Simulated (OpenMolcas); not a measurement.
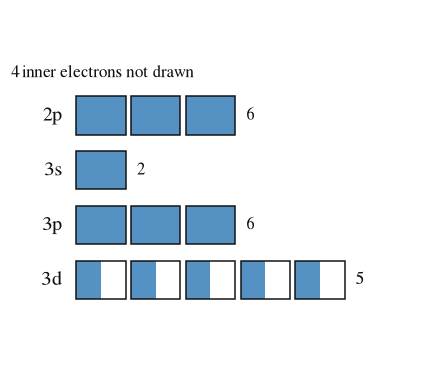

The outer shells of the leading configuration of the lowest level: a box for each of the 2l + 1 orbitals, shaded by the share of the shell that is filled, with the electron count at the right.

# Run report: Fe³⁺, multiconfigurational calculation (part 1 of 2)

- system: Fe³⁺, among 6 point charges of −2.2 e at 2.03 Å, octahedron (Oh), whose field is part of the energies.
- method: state-averaged CASSCF, active space 5 electrons in the shell 3d, basis ANO-RCC-VDZP, DKH2 scalar Hamiltonian, spin-orbit coupling by RASSI with atomic mean-field integrals (OpenMolcas)

**Input file**
```
&GATEWAY
Coord
1

Fe 0.0 0.0 0.0
Basis=ANO-RCC-VDZP
Group=XYZ
NoMove
AngMom=0.0 0.0 0.0
AMFI
XField
3 Angstrom 0
2.030000 0.000000 0.000000 -2.200000
0.000000 2.030000 0.000000 -2.200000
0.000000 0.000000 2.030000 -2.200000
&SEWARD
&RASSCF
FileOrb=start.orb
Symmetry=1
Spin=6
nActEl=5 0 0
Inactive=3 6
Ras2=5 0
CIRoot=1 1 1
SDav=1
CIMx=300
Iter=120 100
PrWF=0.3
OrbListing=Nothing
MaxOrb=0
>>> COPY $Project.JobIph JOB001
&RASSCF
FileOrb=start.orb
Symmetry=1
Spin=4
nActEl=5 0 0
Inactive=3 6
Ras2=5 0
CIRoot=24 24 1
SDav=24
CIMx=300
Iter=120 100
PrWF=0.3
OrbListing=Nothing
MaxOrb=0
>>> COPY $Project.JobIph JOB002
&RASSCF
FileOrb=start.orb
Symmetry=1
Spin=2
nActEl=5 0 0
Inactive=3 6
Ras2=5 0
CIRoot=75 75 1
SDav=75
CIMx=300
Iter=120 100
PrWF=0.3
OrbListing=Nothing
MaxOrb=0
>>> COPY $Project.JobIph JOB003
&RASSI
NrOfJobIphs=3 1 24 75
1
1 2 3 4 5 6 7 8 9 10 11 12 13 14 15 16 17 18 19 20 21 22 23 24
1 2 3 4 5 6 7 8 9 10 11 12 13 14 15 16 17 18 19 20 21 22 23 24 25 26 27
28 29 30 31 32 33 34 35 36 37 38 39 40 41 42 43 44 45 46 47 48 49 50 51
52 53 54 55 56 57 58 59 60 61 62 63 64 65 66 67 68 69 70 71 72 73 74 75
IphNames
JOB001
JOB002
JOB003
EJob
SpinOrbit
DIPRint=1.0
SOCoupling=1000.0
Subsets=2
Property=9
'ANGMOM' 1 'ANGMOM' 2 'ANGMOM' 3 'MLTPL  1' 1 'MLTPL  1' 2 'MLTPL  1' 3
'AMFI' 1 'AMFI' 2 'AMFI' 3
SOProperty=3
'ANGMOM' 1 'ANGMOM' 2 'ANGMOM' 3
```

The file start.orb holds starting orbitals from an earlier step. A driver script formed the levels outside the program, from RASSI's spin-orbit matrix and the active-space energies, averaged over the components of each term or state.

Hardware: 1 CPU thread, shared host.

Run as:
```bash
OMP_NUM_THREADS=1 MOLCAS_MEM=1689 MOLCAS_PROJECT=a pymolcas a.inp > a.log  # once for each step of the input, in one work folder
```

**Log (extracts)**
```
--- SEWARD ---
Basis set label: FE.ANO-RCC...5S4P2D1F.

      Electronic valence basis set:
      ------------------
      Associated Effective Charge  26.000000 au
      Associated Actual Charge     26.000000 au
      Nuclear Model: Point charge

      Shell  nPrim  nBasis  Cartesian Spherical Contaminant
         s      21       5        X
         p      15       4        X
         d      10       2                 X
         f       6       1                 X
                  Relativistic Douglas-Kroll-Hess integrals:
                    - DKH order of Hamiltonian: 2
                    - DKH order of Properties : 0
                  Atomic mean-field integrals
--- RASSCF ---
Wave function specifications:
      -----------------------------

      Number of closed shell electrons          18
      Number of electrons in active shells       5
      Max number of holes in RAS1 space          0
      Max nr of electrons in RAS3 space          0
      Number of inactive orbitals                9
      Number of active orbitals                  5
      Number of secondary orbitals              20
      Spin quantum number                      2.5
      State symmetry                             1
Orbital specifications:
      -----------------------

      Symmetry species                           1   2
                                                ag  au
      Frozen orbitals                            0   0
      Inactive orbitals                          3   6
      Active orbitals                            5   0
      RAS1 orbitals                              0   0
      RAS2 orbitals                              5   0
      RAS3 orbitals                              0   0
      Secondary orbitals                         7  13
      Deleted orbitals                           0   0
      Number of basis functions                 15  19
      Number of CSFs                             1
      Number of root(s) required                 1
      Iter CI   SX   CI       RASSCF       Energy    max ROT     max BLB   max BLB  Level Ln srch  Step   QN
          iter iter root      energy       change     param      element    value   shift minimum  type update
 Nr of preliminary CI iterations:   1
      Total energies have been shifted. Add                -1000.00 au
        1   1    6    1  -279.52253843    0.00E+00  -1.79E-01*   6  13 1  3.85E-01*  0.20   0.00    SX    NO
        2   1    5    1  -279.77884245   -2.56E-01* -3.52E-02    6  12 2  2.49E-01*  0.55   0.00    SX    NO
        3   1    5    1  -279.80108316   -2.22E-02* -1.57E-02    6  12 2 -3.53E-02*  0.44   0.00    SX    NO
        4   1    5    1  -279.80279814   -1.71E-03*  3.97E-03    5  11 2  2.14E-02*  0.48   0.00    SX    NO
        5   1    4    1  -279.80298981   -1.92E-04* -1.16E-03    6  12 2 -4.89E-03*  0.47   0.76    QN   YES
        6   1    4    1  -279.80301207   -2.23E-05*  1.14E-04    6  12 2  2.91E-04*  0.47   1.02    QN   YES
        7   1    3    1  -279.80301220   -1.31E-07* -2.64E-05    5  11 2  8.92E-05   0.47   1.26    QN   YES
        8   1    3    1  -279.80301220   -6.77E-09  -2.60E-07    5   8 2 -1.94E-06   0.47   1.00    QN   YES
      Convergence after  8 iterations
        9   1    3    1  -279.80301220   -2.27E-12  -2.60E-07    4   7 2 -3.05E-07   0.47   1.00    QN   YES
      Natural orbitals and occupation numbers for root  1
      sym 1:   1.000000   1.000000   1.000000   1.000000   1.000000
::    RASSCF root number  1 Total energy:  -1279.80301220
--- RASSCF ---
Wave function specifications:
      -----------------------------

      Number of closed shell electrons          18
      Number of electrons in active shells       5
      Max number of holes in RAS1 space          0
      Max nr of electrons in RAS3 space          0
      Number of inactive orbitals                9
      Number of active orbitals                  5
      Number of secondary orbitals              20
      Spin quantum number                      1.5
      State symmetry                             1
Orbital specifications:
      -----------------------

      Symmetry species                           1   2
                                                ag  au
      Frozen orbitals                            0   0
      Inactive orbitals                          3   6
      Active orbitals                            5   0
      RAS1 orbitals                              0   0
      RAS2 orbitals                              5   0
      RAS3 orbitals                              0   0
      Secondary orbitals                         7  13
      Deleted orbitals                           0   0
      Number of basis functions                 15  19
      Number of CSFs                            24
      Number of root(s) required                24
      Iter CI   SX   CI       RASSCF       Energy    max ROT     max BLB   max BLB  Level Ln srch  Step   QN
          iter iter root      energy       change     param      element    value   shift minimum  type update
 Nr of preliminary CI iterations:   1
      Total energies have been shifted. Add                -1000.00 au
        1   1    3    0  -279.58623723    0.00E+00  -1.38E-02    8  15 1 -2.37E-02*  0.46   0.00    SX    NO
        2   1    5    0  -279.58764622   -1.41E-03*  1.76E-03    6  10 2 -1.92E-02*  0.44   0.00    SX    NO
        3   1    4    0  -279.58776640   -1.20E-04*  1.36E-03    5  12 1 -2.32E-03*  0.45   0.00    SX    NO
        4   1    4    0  -279.58777810   -1.17E-05*  2.46E-04    6  10 2 -1.82E-03*  0.44   0.00    SX    NO
        5   1    4    0  -279.58777932   -1.22E-06* -1.09E-04    6  10 2  3.23E-04*  0.45   0.78    QN   YES
        6   1    3    0  -279.58777946   -1.49E-07* -1.69E-05    6  10 2 -2.96E-05   0.44   1.07    QN   YES
        7   1    3    0  -279.58777947   -2.51E-09   2.37E-06    6  10 2 -8.82E-06   0.44   1.15    QN   YES
      Convergence after  7 iterations
        8   1    3    0  -279.58777947   -6.48E-11   2.37E-06    8  15 1  4.87E-07   0.44   1.15    QN   YES
      Natural orbitals and occupation numbers for root  1
      sym 1:   1.109265   1.604306   0.388524   0.885024   1.012880
      Natural orbitals and occupation numbers for root  2
      sym 1:   1.437680   1.287616   0.555934   1.002390   0.716380
      Natural orbitals and occupation numbers for root  3
      sym 1:   1.530889   1.019010   0.449968   1.177340   0.822792
::    RASSCF root number  1 Total energy:  -1279.63957357
::    RASSCF root number  2 Total energy:  -1279.63957357
::    RASSCF root number  3 Total energy:  -1279.63957357
::    RASSCF root number  4 Total energy:  -1279.63457309
::    RASSCF root number  5 Total energy:  -1279.63457309
::    RASSCF root number  6 Total energy:  -1279.63457309
::    RASSCF root number  7 Total energy:  -1279.63309113
::    RASSCF root number  8 Total energy:  -1279.63309113
::    RASSCF root number  9 Total energy:  -1279.63254471
::    RASSCF root number 10 Total energy:  -1279.60036234
::    RASSCF root number 11 Total energy:  -1279.60036234
::    RASSCF root number 12 Total energy:  -1279.60036234
::    RASSCF root number 13 Total energy:  -1279.59430206
::    RASSCF root number 14 Total energy:  -1279.59430206
::    RASSCF root number 15 Total energy:  -1279.59430206
::    RASSCF root number 16 Total energy:  -1279.59105822
::    RASSCF root number 17 Total energy:  -1279.59105822
::    RASSCF root number 18 Total energy:  -1279.52022867
::    RASSCF root number 19 Total energy:  -1279.52022867
::    RASSCF root number 20 Total energy:  -1279.52022867
::    RASSCF root number 21 Total energy:  -1279.51479410
::    RASSCF root number 22 Total energy:  -1279.51479410
::    RASSCF root number 23 Total energy:  -1279.51479410
::    RASSCF root number 24 Total energy:  -1279.51436228
--- RASSCF ---
Wave function specifications:
      -----------------------------

      Number of closed shell electrons          18
      Number of electrons in active shells       5
      Max number of holes in RAS1 space          0
      Max nr of electrons in RAS3 space          0
      Number of inactive orbitals                9
      Number of active orbitals                  5
      Number of secondary orbitals              20
      Spin quantum number                      0.5
      State symmetry                             1
Orbital specifications:
      -----------------------

      Symmetry species                           1   2
                                                ag  au
      Frozen orbitals                            0   0
      Inactive orbitals                          3   6
      Active orbitals                            5   0
      RAS1 orbitals                              0   0
      RAS2 orbitals                              5   0
      RAS3 orbitals                              0   0
      Secondary orbitals                         7  13
      Deleted orbitals                           0   0
      Number of basis functions                 15  19
      Number of CSFs                            75
      Number of root(s) required                75
      Iter CI   SX   CI       RASSCF       Energy    max ROT     max BLB   max BLB  Level Ln srch  Step   QN
          iter iter root      energy       change     param      element    value   shift minimum  type update
 Nr of preliminary CI iterations:   1
      Total energies have been shifted. Add                -1000.00 au
        1   1    3    0  -279.45956913    0.00E+00  -7.40E-03    6  13 1 -1.35E-02*  0.44   0.00    SX    NO
        2   1    4    0  -279.46007905   -5.10E-04*  1.08E-03    6  10 2 -1.18E-02*  0.43   0.00    SX    NO
        3   1    4    0  -279.46012453   -4.55E-05*  7.65E-04    4  11 1 -1.30E-03*  0.43   0.00    SX    NO
        4   1    4    0  -279.46012921   -4.68E-06* -1.56E-04    6  10 2 -1.18E-03*  0.43   0.00    SX    NO
        5   1    4    0  -279.46012973   -5.20E-07* -6.36E-05    6  10 2  2.38E-04*  0.43   0.77    QN   YES
        6   1    3    0  -279.46012980   -6.90E-08* -8.15E-06    6  10 2 -2.01E-05   0.43   1.05    QN   YES
        7   1    3    0  -279.46012980   -8.91E-10   1.36E-06    6  10 2 -6.12E-06   0.43   1.19    QN   YES
      Convergence after  7 iterations
        8   1    3    0  -279.46012980   -2.91E-11   1.36E-06    6  13 1  2.00E-07   0.43   1.19    QN   YES
      Natural orbitals and occupation numbers for root  1
      sym 1:   1.498926   1.078461   0.406645   0.519481   1.496488
      Natural orbitals and occupation numbers for root  2
      sym 1:   1.499024   1.496711   0.519327   0.406682   1.078256
      Natural orbitals and occupation numbers for root  3
      sym 1:   1.493964   1.493594   0.523351   0.405655   1.083436
::    RASSCF root number  1 Total energy:  -1279.56925208
::    RASSCF root number  2 Total energy:  -1279.56925208
::    RASSCF root number  3 Total energy:  -1279.56925208
::    RASSCF root number  4 Total energy:  -1279.56644374
::    RASSCF root number  5 Total energy:  -1279.56481555
::    RASSCF root number  6 Total energy:  -1279.56481555
::    RASSCF root number  7 Total energy:  -1279.56481555
::    RASSCF root number  8 Total energy:  -1279.56416218
::    RASSCF root number  9 Total energy:  -1279.56416218
::    RASSCF root number 10 Total energy:  -1279.56416218
::    RASSCF root number 11 Total energy:  -1279.56287239
::    RASSCF root number 12 Total energy:  -1279.56287239
::    RASSCF root number 13 Total energy:  -1279.56059166
::    RASSCF root number 14 Total energy:  -1279.53964648
::    RASSCF root number 15 Total energy:  -1279.53964648
::    RASSCF root number 16 Total energy:  -1279.53964648
::    RASSCF root number 17 Total energy:  -1279.53289005
::    RASSCF root number 18 Total energy:  -1279.53289005
::    RASSCF root number 19 Total energy:  -1279.52472119
::    RASSCF root number 20 Total energy:  -1279.52472119
::    RASSCF root number 21 Total energy:  -1279.52472119
::    RASSCF root number 22 Total energy:  -1279.52017631
::    RASSCF root number 23 Total energy:  -1279.51799335
::    RASSCF root number 24 Total energy:  -1279.51799335
::    RASSCF root number 25 Total energy:  -1279.51799335
::    RASSCF root number 26 Total energy:  -1279.50829188
::    RASSCF root number 27 Total energy:  -1279.50829188
::    RASSCF root number 28 Total energy:  -1279.50829188
::    RASSCF root number 29 Total energy:  -1279.50568686
::    RASSCF root number 30 Total energy:  -1279.50568686
```

(Continued in part 2.) Outcome of the run: converged.

Cost: the OpenMolcas run behind this took 21 s (wall time) on one thread (processor not recorded).
